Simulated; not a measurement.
# Electronic density of states of CsPbCl₃

CsPbCl₃ in the cubic space group Pm3̄m, with a = 5.605 Å. An r²SCAN calculation by the program (a plane-wave cutoff of 500 eV and 6 × 6 × 6 k-points); the density of states was taken on 8 × 8 × 8 k-points. The curves are smoothed (Gaussian, σ = 0.1 eV). Zero is the top of the valence band. Much of the empty weight without a curve is what the projection leaves unassigned; part of that should be Cs 5d, which it lacks.

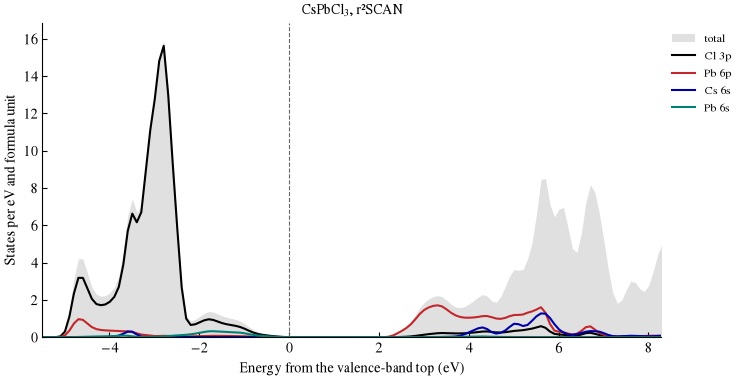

At the top of the valence band, within 1 eV of its edge, the states are mostly Cl 3p (61 %) with Pb 6s (30 %). Above the gap of 2.3 eV, the first 1.5 eV of empty states are mainly Pb 6p (77 %). The tallest filled peak in the plot stands near −2.8 eV and is nearly all Cl 3p (98 %).

r²SCAN as a rule gives too small a gap. Spin–orbit coupling is left out. It splits the 6p states of Pb by over 1 eV, which narrows such gaps, often by several tenths of an eV.

Measured cost: 38 s on 2 threads of Arm Neoverse V2, shared host (SCF, bands and DOS, r2SCAN, CsPbCl3, 5 atoms, k-mesh 6×6×6, cutoff 500 eV, dense mesh 8×8×8).
